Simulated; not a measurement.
## CH₉ClSi₂: geometry relaxation

CH₉ClSi₂, computed with RKS PBE0-D4/def2-SVP.

The input holds or restrains some coordinates.

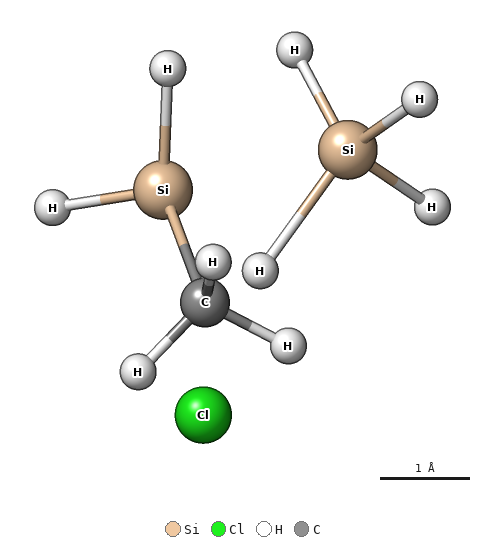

Figure 1. The starting structure (ball-and-stick view, seen at a tilt). Bond lengths as drawn: C–H 1.09 Å, C–Si 1.89 Å and H–Si 1.45 to 1.69 Å.

**Input file**
```yaml
crystal:
  periodic: [false, false, false]
  atoms:
    - {symbol: Si, position_ang: [-0.326000, -0.871300, -0.537300]}
    - {symbol: Cl, position_ang: [2.550200, -0.197600, 0.568900]}
    - {symbol: H, position_ang: [0.603000, -1.645200, -1.343400]}
    - {symbol: H, position_ang: [-1.628200, -0.776500, -1.218500]}
    - {symbol: C, position_ang: [-0.551100, -1.360600, 1.274600]}
    - {symbol: H, position_ang: [1.127700, 0.574800, -0.153400]}
    - {symbol: Si, position_ang: [0.135400, 1.797900, -0.764000]}
    - {symbol: H, position_ang: [0.084300, -2.206800, 1.519000]}
    - {symbol: H, position_ang: [-1.578600, -1.637800, 1.495300]}
    - {symbol: H, position_ang: [-0.267100, -0.552400, 1.942000]}
    - {symbol: H, position_ang: [-1.198200, 2.113700, -0.241200]}
    - {symbol: H, position_ang: [0.050800, 1.869500, -2.223000]}
    - {symbol: H, position_ang: [0.997800, 2.892100, -0.319000]}
basis:
  gaussian: {orbitals: def2-SVP}
hamiltonian: {xc: pbe0, dispersion: d4}
relax: {f_tol: 0.04, max_steps: 150, escape_saddle: false, constraints: [{distance: [0, 6]}, {distance: [1, 5]}, {distance: [0, 1]}, {distance: [5, 6]}]}
```

Launch command:
```bash
dft run in.yaml --threads 8 --pin off --events-out ev --progress --plain --max-ram 19148MiB
```

**Log**
```
Functional definition: PBE0
  name "PBE0"
  cite "Adamo & Barone, J. Chem. Phys. 110, 6158 (1999) doi:10.1063/1.478522"
  cite "Perdew, Burke & Ernzerhof, Phys. Rev. Lett. 77, 3865 (1996) doi:10.1103/PhysRevLett.77.3865"
  parent pbe
  parameter a = 0.25
  parameter kappa = 0.804
  parameter beta = 0.06672455060314922
  exchange = (1 - a)*pbe_x(kappa = kappa, mu = beta*pi^2/3) + a*exact_x
  correlation = pbe_c(beta = beta)
1174 factors; integrals over basis functions are off by at most 6.8e-4 eV
mean field evaluation 1: about -29433.3311 eV, gradient 4.2e1 eV
mean field evaluation 2: about -29430.0768 eV, gradient 5.1e1 eV
mean field evaluation 4: about -29437.7178 eV, gradient 2.9e0 eV
mean field evaluation 8: about -29437.7514 eV, gradient 8.2e-2 eV
mean field evaluation 16: about -29437.7514 eV, gradient 2.3e-5 eV
mean field -29437.75142619 eV, -1081.8174112880 hartree, gradient 2.3e-5 eV, S^2 0.000000; 0 other end points of the search recorded, 0 dependent functions left out
the calculation of the forces begins
reference -29437.75145573 eV, -1081.8174123735 hartree; 30, 30 occupied and 83, 83 virtual orbitals, 1174 factors
relax step   1: F+E_penalty+E_count = -29438.01328520 eV  Δ(F+E_penalty+E_count) = +0.000e0 eV  max|allowed force component| = 1.174e0 eV/Å  Δτ_max = 0.0000 Å  (27 SCF iters, accepted)
  distance Si 0 - Si 6 held at 2.718255 Å   reaction = +8.8830e-1 eV/Å
  distance Cl 1 - H 5 held at 1.772519 Å   reaction = +9.6998e-1 eV/Å
  distance Si 0 - Cl 1 held at 3.154374 Å   reaction = +5.0035e-1 eV/Å
  distance H 5 - Si 6 held at 1.689220 Å   reaction = -9.8884e-1 eV/Å
these checks for a lower state are left out or cut short: starts, cluster_reference, orbital_swaps, neighbouring_geometries, increment
1174 factors; integrals over basis functions are off by at most 7.8e-4 eV
mean field -29437.95401870 eV, -1081.8248564252 hartree, gradient 5.9e-6 eV, S^2 0.000000; 0 other end points of the search recorded, 0 dependent functions left out
[... from here on the field's lines of each further geometry are left out, up to the last ...]
relax step   2: F+E_penalty+E_count = -29438.21549544 eV  Δ(F+E_penalty+E_count) = -2.022e-1 eV  max|allowed force component| = 2.865e-1 eV/Å  Δτ_max = 0.1941 Å  (30 SCF iters, accepted)
relax step   3: F+E_penalty+E_count = -29438.24448136 eV  Δ(F+E_penalty+E_count) = -2.899e-2 eV  max|allowed force component| = 1.434e-1 eV/Å  Δτ_max = 0.1219 Å  (30 SCF iters, accepted)
relax step   4: F+E_penalty+E_count = -29438.24902703 eV  Δ(F+E_penalty+E_count) = -4.546e-3 eV  max|allowed force component| = 6.919e-2 eV/Å  Δτ_max = 0.0502 Å  (28 SCF iters, accepted)
relax step   5: F+E_penalty+E_count = -29438.25089606 eV  Δ(F+E_penalty+E_count) = -1.869e-3 eV  max|allowed force component| = 3.333e-2 eV/Å  Δτ_max = 0.0277 Å  (29 SCF iters, accepted)
relax step   6: F+E_penalty+E_count = -29438.25270417 eV  Δ(F+E_penalty+E_count) = -1.808e-3 eV  max|allowed force component| = 4.223e-2 eV/Å  Δτ_max = 0.0515 Å  (28 SCF iters, accepted)
relax step   7: F+E_penalty+E_count = -29438.24949838 eV  Δ(F+E_penalty+E_count) = +3.206e-3 eV  max|allowed force component| = 3.647e-1 eV/Å  Δτ_max = 0.1953 Å  (27 SCF iters, rejected (line search))
relax step   8: F+E_penalty+E_count = -29438.25638388 eV  Δ(F+E_penalty+E_count) = -3.680e-3 eV  max|allowed force component| = 5.713e-2 eV/Å  Δτ_max = 0.0977 Å  (28 SCF iters, accepted)
relax step   9: F+E_penalty+E_count = -29438.26035910 eV  Δ(F+E_penalty+E_count) = -3.975e-3 eV  max|allowed force component| = 1.366e-1 eV/Å  Δτ_max = 0.0956 Å  (27 SCF iters, accepted)
relax step  10: F+E_penalty+E_count = -29438.25767522 eV  Δ(F+E_penalty+E_count) = +2.684e-3 eV  max|allowed force component| = 4.842e-1 eV/Å  Δτ_max = 0.1421 Å  (27 SCF iters, rejected (line search))
relax step  11: F+E_penalty+E_count = -29438.26477883 eV  Δ(F+E_penalty+E_count) = -4.420e-3 eV  max|allowed force component| = 1.142e-1 eV/Å  Δτ_max = 0.0710 Å  (28 SCF iters, accepted)
relax step  12: F+E_penalty+E_count = -29438.27277138 eV  Δ(F+E_penalty+E_count) = -7.993e-3 eV  max|allowed force component| = 1.453e-1 eV/Å  Δτ_max = 0.0743 Å  (28 SCF iters, accepted)
relax step  13: F+E_penalty+E_count = -29438.28179289 eV  Δ(F+E_penalty+E_count) = -9.022e-3 eV  max|allowed force component| = 2.531e-1 eV/Å  Δτ_max = 0.1082 Å  (27 SCF iters, accepted)
relax step  14: F+E_penalty+E_count = -29438.28188951 eV  Δ(F+E_penalty+E_count) = -9.662e-5 eV  max|allowed force component| = 6.316e-1 eV/Å  Δτ_max = 0.1646 Å  (28 SCF iters, accepted)
relax step  15: F+E_penalty+E_count = -29438.32496789 eV  Δ(F+E_penalty+E_count) = -4.308e-2 eV  max|allowed force component| = 1.066e-1 eV/Å  Δτ_max = 0.1999 Å  (28 SCF iters, accepted)
relax step  16: F+E_penalty+E_count = -29438.34183898 eV  Δ(F+E_penalty+E_count) = -1.687e-2 eV  max|allowed force component| = 6.277e-2 eV/Å  Δτ_max = 0.2000 Å  (28 SCF iters, accepted)
relax step  17: F+E_penalty+E_count = -29438.34409944 eV  Δ(F+E_penalty+E_count) = -2.260e-3 eV  max|allowed force component| = 3.268e-1 eV/Å  Δτ_max = 0.1950 Å  (27 SCF iters, accepted)
relax step  18: F+E_penalty+E_count = -29438.35489821 eV  Δ(F+E_penalty+E_count) = -1.080e-2 eV  max|allowed force component| = 1.093e-1 eV/Å  Δτ_max = 0.0569 Å  (28 SCF iters, accepted)
relax step  19: F+E_penalty+E_count = -29438.35836689 eV  Δ(F+E_penalty+E_count) = -3.469e-3 eV  max|allowed force component| = 6.272e-2 eV/Å  Δτ_max = 0.0685 Å  (28 SCF iters, accepted)
relax step  20: F+E_penalty+E_count = -29438.36091907 eV  Δ(F+E_penalty+E_count) = -2.552e-3 eV  max|allowed force component| = 1.423e-2 eV/Å  Δτ_max = 0.0603 Å  (28 SCF iters, accepted)
relax step  21: F+E_penalty+E_count = -29438.36166344 eV  Δ(F+E_penalty+E_count) = -7.444e-4 eV  max|allowed force component| = 4.536e-2 eV/Å  Δτ_max = 0.0597 Å  (28 SCF iters, accepted)
relax step  22: F+E_penalty+E_count = -29438.36216175 eV  Δ(F+E_penalty+E_count) = -4.983e-4 eV  max|allowed force component| = 5.041e-2 eV/Å  Δτ_max = 0.0279 Å  (28 SCF iters, accepted)
the calculation of the forces begins
reference -29438.10129017 eV, -1081.8302685520 hartree; 30, 30 occupied and 83, 83 virtual orbitals, 1174 factors
relax step  23: F+E_penalty+E_count = -29438.36253719 eV  Δ(F+E_penalty+E_count) = -3.754e-4 eV  max|allowed force component| = 2.392e-2 eV/Å  Δτ_max = 0.0285 Å  (28 SCF iters, accepted)
```

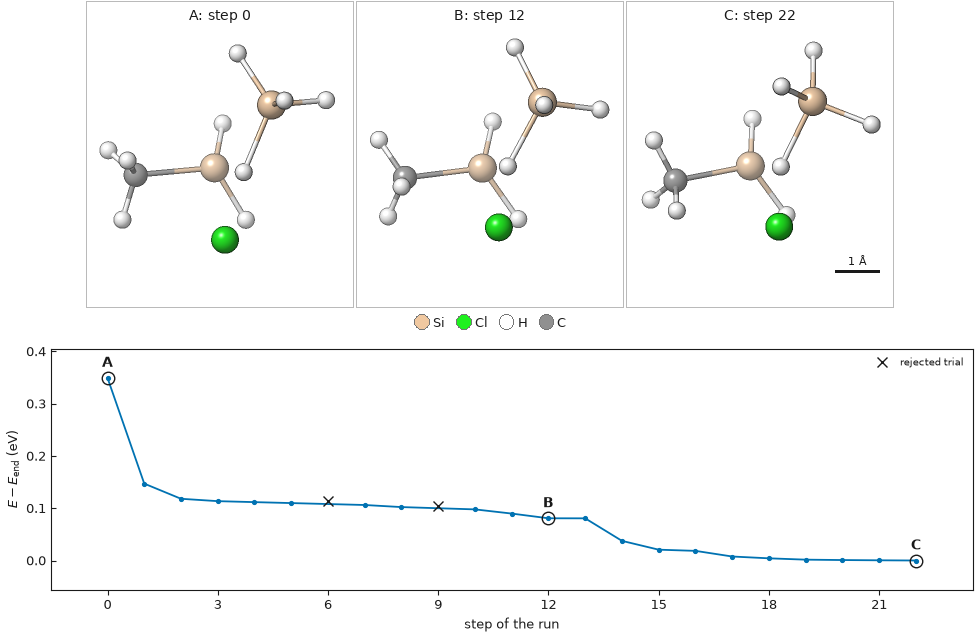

Figure 2. Frames of the restrained relaxation (ball-and-stick view, seen at a tilt) above the curves, on which the letters mark them (the first geometry is step 0 here and step 1 in the log).

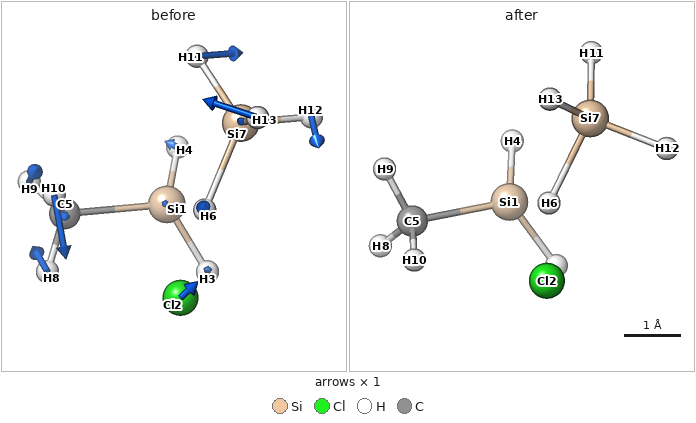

Figure 3. Before (left) and after (right) the restrained relaxation, at one scale (ball-and-stick view, seen at a tilt). The blue arrows give the displacements, at true length. Over 22 geometry steps the energy falls by 0.349 eV. The largest force component goes from 1.2 to 0.024 eV/Å. The line search rejected the trial steps at points 6, 9 (counted from 0) and went back. The largest move after the best rigid fit is that of H10, 1.18 Å. By element the largest moves are H 1.18 Å, Cl 0.46 Å, C 0.18 Å, Si 0.14 Å. Among the contacts that change: Si1–C5 1.890 → 1.859 Å, Si1–H3 1.453 → 1.483 Å, Si1–H4 1.473 → 1.497 Å, Si7–H12 1.463 → 1.483 Å. Among the angles that change: H6–Si7–H12 115.5° → 95.0°, H6–Si7–H11 124.1° → 132.4°, H12–Si7–H13 107.5° → 115.5°. (Atoms are counted from 1 in the order of the input.)

```
  distance Si 0 - Si 6 held at 2.718255 Å   reaction = +7.4341e-1 eV/Å
  distance Cl 1 - H 5 held at 1.772519 Å   reaction = +1.0112e0 eV/Å
  distance Si 0 - Cl 1 held at 3.154374 Å   reaction = -1.0535e-1 eV/Å
  distance H 5 - Si 6 held at 1.689220 Å   reaction = -5.0128e-1 eV/Å
1174 factors; integrals over basis functions are off by at most 6.2e-4 eV
mean field -29438.10126074 eV, -1081.8302674705 hartree, gradient 1.7e-5 eV, S^2 0.000000; 1 other end points of the search recorded, 0 dependent functions left out
the calculation of the forces begins
reference -29438.10129017 eV, -1081.8302685520 hartree; 30, 30 occupied and 83, 83 virtual orbitals, 1174 factors
Total energy: -29438.36256662 eV, -1081.8398702843 hartree
Atom 0 at    -0.379451    -0.867037    -0.444690 Å, force     0.014088     0.685990    -0.136890 eV/Å
Atom 1 at     2.490544     0.205180     0.306013 Å, force    -0.852146     0.173832    -0.295312 eV/Å
Atom 2 at     0.486177    -1.600169    -1.400206 Å, force    -0.006098    -0.000389     0.000607 eV/Å
Atom 3 at    -1.773796    -0.777656    -0.982712 Å, force     0.001552     0.001904    -0.001450 eV/Å
Atom 4 at    -0.357961    -1.377770     1.342942 Å, force    -0.007236     0.010839     0.023921 eV/Å
Atom 5 at     0.825412     0.442433    -0.253339 Å, force     1.197549    -0.535734     0.488026 eV/Å
Atom 6 at    -0.001073     1.796481    -0.833806 Å, force    -0.361218    -0.328197    -0.054963 eV/Å
Atom 7 at    -0.699470    -2.422313     1.428805 Å, force     0.006171     0.012759    -0.000178 eV/Å
Atom 8 at    -1.034544    -0.742656     1.935068 Å, force     0.012398    -0.015203    -0.012873 eV/Å
Atom 9 at     0.668129    -1.284883     1.726344 Å, force    -0.014382    -0.001655    -0.009076 eV/Å
Atom 10 at    -1.410543     1.998155    -1.295032 Å, force     0.000244    -0.000530    -0.002669 eV/Å
Atom 11 at     0.948587     2.063398    -1.941134 Å, force     0.007245    -0.002937    -0.003616 eV/Å
Atom 12 at     0.237989     2.566637     0.411747 Å, force     0.001833    -0.000680     0.004472 eV/Å
Dipole moment:    -0.941398    -0.054223    -0.142970 e Å
```

**Trajectory as extended XYZ (Å, eV, eV/Å), 8 of the 23 frames kept, from step=1 to step=23**
```
13
Properties=species:S:1:pos:R:3:forces:R:3 step=1 energy=-29438.01329
Si   -0.3260   -0.8713   -0.5373    0.4086   0.8574   1.2757
Cl    2.5502   -0.1976    0.5689   -1.1036   0.6497  -0.5304
H     0.6030   -1.6452   -1.3434    0.4309  -0.1635  -0.3634
H    -1.6282   -0.7765   -1.2185   -0.3808   0.2823  -0.2928
C    -0.5511   -1.3606    1.2746    0.0835   0.1824  -0.6462
H     1.1277    0.5748   -0.1534    1.1644  -1.4359   0.7601
Si    0.1354    1.7979   -0.7640   -0.7935  -0.4120  -0.4090
H     0.0843   -2.2068    1.5190    0.4159  -0.3180   0.0084
H    -1.5786   -1.6378    1.4953   -0.5320  -0.0429  -0.0736
H    -0.2671   -0.5524    1.9420    0.2076   0.3892   0.2263
H    -1.1982    2.1137   -0.2412   -0.5458  -0.0130   0.3012
H     0.0508    1.8695   -2.2230    0.0370  -0.0744  -0.6125
H     0.9978    2.8921   -0.3190    0.6079   0.0985   0.3562
13
Properties=species:S:1:pos:R:3:forces:R:3 step=4 energy=-29438.24903
Si   -0.3217   -0.8729   -0.4963    0.3820   0.9896  -0.0882
Cl    2.4592    0.0763    0.6506   -0.8416   0.0678  -0.4252
H     0.6114   -1.6199   -1.3737   -0.0068   0.0122   0.0082
H    -1.6261   -0.6584   -1.2040    0.0060   0.0070   0.0108
C    -0.5236   -1.3861    1.2810   -0.0148   0.0379   0.0429
H     0.9416    0.4724   -0.1750    1.0103  -0.7992   0.6661
Si    0.1032    1.7933   -0.8122   -0.5866  -0.2666  -0.1800
H     0.0961   -2.2724    1.4831   -0.0179   0.0188  -0.0080
H    -1.5787   -1.6006    1.5127    0.0523   0.0020  -0.0044
H    -0.1492   -0.5826    1.9336    0.0003  -0.0402  -0.0177
H    -1.2412    2.1344   -0.2515    0.0300   0.0075  -0.0238
H     0.0781    1.8402   -2.3036    0.0059  -0.0356   0.0323
H     1.1510    2.6760   -0.2448   -0.0190  -0.0012  -0.0130
13
Properties=species:S:1:pos:R:3:forces:R:3 step=7 energy=-29438.24950 accepted=F
Si   -0.3223   -0.8608   -0.4885    0.3386   1.0437   0.0764
Cl    2.4160    0.1322    0.7221   -0.7574   0.0873  -0.3945
H     0.6265   -1.5559   -1.3890    0.0141   0.0049  -0.0020
H    -1.6291   -0.6377   -1.1842   -0.0222  -0.0224  -0.0148
C    -0.5021   -1.4222    1.2777    0.1865  -0.1019   0.3487
H     0.8796    0.5152   -0.0744    0.9643  -0.7422   0.6300
Si    0.0851    1.8063   -0.8196   -0.5623  -0.3923  -0.3248
H    -0.0333   -2.4261    1.3905   -0.2242   0.3647  -0.0362
H    -1.5659   -1.4662    1.5838    0.2831   0.0125  -0.0534
H     0.0789   -0.7308    1.9324   -0.2727  -0.3040  -0.3031
H    -1.2756    2.2075   -0.3528   -0.0037  -0.0143  -0.0030
H     0.1245    1.7171   -2.3102    0.0073   0.0320   0.0455
H     1.1177    2.7213   -0.2879    0.0487   0.0320   0.0313
13
Properties=species:S:1:pos:R:3:forces:R:3 step=10 energy=-29438.25768 accepted=F
Si   -0.3183   -0.8621   -0.4731    0.3366   1.0469  -0.0739
Cl    2.4398    0.1463    0.6786   -0.7811   0.1072  -0.3941
H     0.6496   -1.5362   -1.3709   -0.0101  -0.0110   0.0205
H    -1.6285   -0.6709   -1.1757    0.0023  -0.0243   0.0008
C    -0.4961   -1.4235    1.2907    0.0874  -0.1384   0.3533
H     0.8860    0.5269   -0.0849    0.9998  -0.7746   0.6534
Si    0.0677    1.8054   -0.8261   -0.5488  -0.3116  -0.2462
H    -0.1593   -2.4860    1.3647   -0.2003   0.4842   0.0073
H    -1.5512   -1.3364    1.6310    0.4260  -0.0433  -0.0719
H     0.1922   -0.8126    1.9229   -0.3329  -0.3162  -0.2883
H    -1.3252    2.1751   -0.4205    0.0511  -0.0093  -0.0276
H     0.1853    1.7422   -2.3142    0.0034   0.0083   0.0695
H     1.0579    2.7317   -0.2227   -0.0335  -0.0178  -0.0028
13
Properties=species:S:1:pos:R:3:forces:R:3 step=14 energy=-29438.28189
Si   -0.3057   -0.8717   -0.4721    0.2107   0.9367  -0.0178
Cl    2.5001    0.1754    0.5185   -0.8271   0.1265  -0.3217
H     0.6699   -1.5807   -1.3321    0.0007   0.0244  -0.0136
H    -1.6184   -0.7265   -1.1802    0.0043  -0.0206   0.0009
C    -0.4818   -1.4034    1.3020    0.0120  -0.1732   0.5216
H     0.8785    0.5182   -0.1097    1.0945  -0.7327   0.5473
Si    0.0377    1.8031   -0.8137   -0.5234  -0.2480  -0.2074
H    -0.4121   -2.5216    1.3588   -0.0974   0.6316  -0.0207
H    -1.4595   -1.0710    1.7344    0.5948  -0.1982  -0.2230
H     0.3803   -0.9790    1.8773   -0.4971  -0.2353  -0.3159
H    -1.4184    2.0879   -0.5853    0.0976  -0.0056  -0.0359
H     0.3518    1.8252   -2.2750    0.0054  -0.0231   0.1276
H     0.8776    2.7439   -0.0229   -0.0749  -0.0826  -0.0414
13
Properties=species:S:1:pos:R:3:forces:R:3 step=17 energy=-29438.34410
Si   -0.3666   -0.8664   -0.4470   -0.0129   0.7007  -0.1126
Cl    2.5097    0.1920    0.2990   -0.9181   0.1818  -0.2336
H     0.5477   -1.5768   -1.3718    0.0093  -0.0005   0.0027
H    -1.7420   -0.8112   -1.0432    0.0383   0.0479   0.0249
C    -0.4037   -1.3846    1.3417    0.0671   0.0365   0.0031
H     0.8240    0.4657   -0.1755    1.2365  -0.5745   0.4295
Si    0.0146    1.7981   -0.8258   -0.3335  -0.0314  -0.1773
H    -0.5953   -2.4703    1.3942   -0.0044   0.0699   0.0276
H    -1.1999   -0.8545    1.8910    0.0929  -0.0629  -0.0503
H     0.5827   -1.1653    1.7835   -0.1118  -0.0336  -0.0185
H    -1.4492    2.0450   -1.1100    0.2414  -0.0455   0.0453
H     0.8268    1.9906   -2.0785   -0.1881  -0.0830   0.3268
H     0.4514    2.6376    0.3424   -0.1167  -0.2056  -0.2677
13
Properties=species:S:1:pos:R:3:forces:R:3 step=20 energy=-29438.36092
Si   -0.3693   -0.8692   -0.4492    0.0101   0.7409  -0.1297
Cl    2.4927    0.2104    0.3214   -0.8615   0.1682  -0.2766
H     0.5169   -1.5809   -1.4005    0.0084  -0.0133   0.0066
H    -1.7546   -0.7860   -1.0111   -0.0018   0.0030   0.0041
C    -0.3735   -1.3830    1.3374   -0.0108  -0.0141   0.0064
H     0.8186    0.4548   -0.2075    1.1904  -0.5435   0.4763
Si    0.0019    1.7967   -0.8284   -0.3506  -0.3364  -0.0905
H    -0.6705   -2.4411    1.4168    0.0100  -0.0009  -0.0021
H    -1.0935   -0.7796    1.9099    0.0051   0.0056  -0.0002
H     0.6376   -1.2466    1.7458    0.0015  -0.0064   0.0013
H    -1.4303    2.0170   -1.2038    0.0039  -0.0023  -0.0030
H     0.8852    2.0053   -2.0023    0.0016   0.0043   0.0052
H     0.3387    2.6020    0.3715   -0.0063  -0.0051   0.0022
13
Properties=species:S:1:pos:R:3:forces:R:3 step=23 energy=-29438.36254
Si   -0.3795   -0.8670   -0.4447    0.0141   0.6860  -0.1369
Cl    2.4905    0.2052    0.3060   -0.8521   0.1738  -0.2953
H     0.4862   -1.6002   -1.4002   -0.0061  -0.0004   0.0006
H    -1.7738   -0.7777   -0.9827    0.0016   0.0019  -0.0014
C    -0.3580   -1.3778    1.3429   -0.0072   0.0108   0.0239
H     0.8254    0.4424   -0.2533    1.1975  -0.5357   0.4880
Si   -0.0011    1.7965   -0.8338   -0.3612  -0.3282  -0.0550
H    -0.6995   -2.4223    1.4288    0.0062   0.0128  -0.0002
H    -1.0345   -0.7427    1.9351    0.0124  -0.0152  -0.0129
H     0.6681   -1.2849    1.7263   -0.0144  -0.0017  -0.0091
H    -1.4105    1.9982   -1.2950    0.0002  -0.0005  -0.0027
H     0.9486    2.0634   -1.9411    0.0072  -0.0029  -0.0036
H     0.2380    2.5666    0.4117    0.0018  -0.0007   0.0045
```

**Summary**

```json
{"quantity": "outcome", "value": "converged under the restraints of the input"}
{"quantity": "total energy", "value": "−29438.3626 eV"}
{"quantity": "mean-field energy", "value": "−29438.1013 eV"}
{"quantity": "dispersion energy", "value": "−0.2613 eV"}
{"quantity": "SCF solution under orbital rotations", "value": "stable"}
{"quantity": "largest force (length of the vector) at the end, held atoms and coordinates included", "value": "1.400 eV/Å"}
{"quantity": "dipole moment", "value": "4.58 D"}
{"quantity": "hardware", "value": "8 threads of Intel Xeon @ 2.90GHz, 31 GiB of memory available, shared host"}
{"quantity": "wall time", "value": "23 s (CPU time 2.3 min)"}
{"quantity": "peak memory", "value": "0.29 GiB"}
```
